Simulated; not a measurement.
# Run report: AlGeSiH$_{6}$F, single-point calculation

AlGeSiH$_{6}$F, SMILES [F][GeH]([AlH2])[SiH3], computed with RHF-MP2, frozen core/def2-QZVPP.

The geometry comes from this level: PBE0-D4/def2-TZVP.

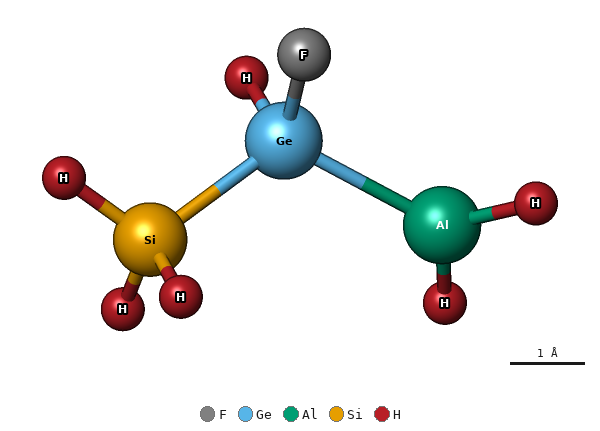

Figure 1. The structure as given in the input (ball-and-stick view, seen at a tilt). Sticks mark near contacts.

**Key numbers**

| quantity | value |
| --- | --- |
| outcome | converged |
| total energy | −73751.4776 eV |
| mean-field energy | −73723.8408 eV |
| SCF solution under orbital rotations | stable |
| hardware | 4 threads of Arm Neoverse V1, 23 GiB of memory available, shared host |
| wall time | 23 s (CPU time 86 s) |
| peak memory | 2.6 GiB |

**Input file**
```yaml
crystal:
  periodic: [false, false, false]
  atoms:
    - {symbol: F, position_ang: [-2.054958, 0.960821, -0.465317]}
    - {symbol: Ge, position_ang: [-0.444355, 0.273502, -0.692235]}
    - {symbol: Al, position_ang: [1.225252, 2.014869, -0.072769]}
    - {symbol: Si, position_ang: [-0.451966, -1.750302, 0.588102]}
    - {symbol: H, position_ang: [-0.406786, -0.107481, -2.193906]}
    - {symbol: H, position_ang: [2.763462, 1.672048, -0.259628]}
    - {symbol: H, position_ang: [0.758907, 3.405290, 0.522802]}
    - {symbol: H, position_ang: [-1.573528, -2.634017, 0.179280]}
    - {symbol: H, position_ang: [0.840633, -2.452298, 0.361253]}
    - {symbol: H, position_ang: [-0.573660, -1.433631, 2.035317]}
basis:
  gaussian: {orbitals: "def2-QZVPP.json"}
correlation: {method: mp2}
```

Launched with:
```bash
dft run in.yaml --threads 4 --pin off --events-out ev --progress --plain --max-ram 10444MiB
```

**Log**
```
Functional definition: HF
  name "HF"
  cite "Fock, Z. Phys. 61, 126 (1930) doi:10.1007/BF01340294"
  parent pbe
  exchange = exact_x
  correlation = 0
2827 factors; integrals over basis functions are off by at most 8.8e-4 eV
mean field evaluation 1: about -73720.8242 eV, gradient 3.2e1 eV
mean field evaluation 2: about -73720.9412 eV, gradient 3.2e1 eV
mean field evaluation 4: about -73723.7669 eV, gradient 3.4e0 eV
mean field evaluation 8: about -73723.8404 eV, gradient 3.3e-1 eV
mean field -73723.84080199 eV, -2709.3011776592 hartree, gradient 1.7e-6 eV, S^2 0.000000; 0 other end points of the search recorded, 0 dependent functions left out
20 core orbitals not correlated: weight in the atoms' cores, before any rotation towards them, 1.000 or more for the frozen orbitals, at most 0.000 for the correlated occupied ones
reference -73723.84080199 eV, -2709.3011776592 hartree; 17, 17 occupied and 429, 429 virtual orbitals, 2827 factors
second order -27.63681048 eV of doubles, -0.00000000 eV of singles
Total energy: -73751.47761247 eV, -2710.3168117113 hartree
```
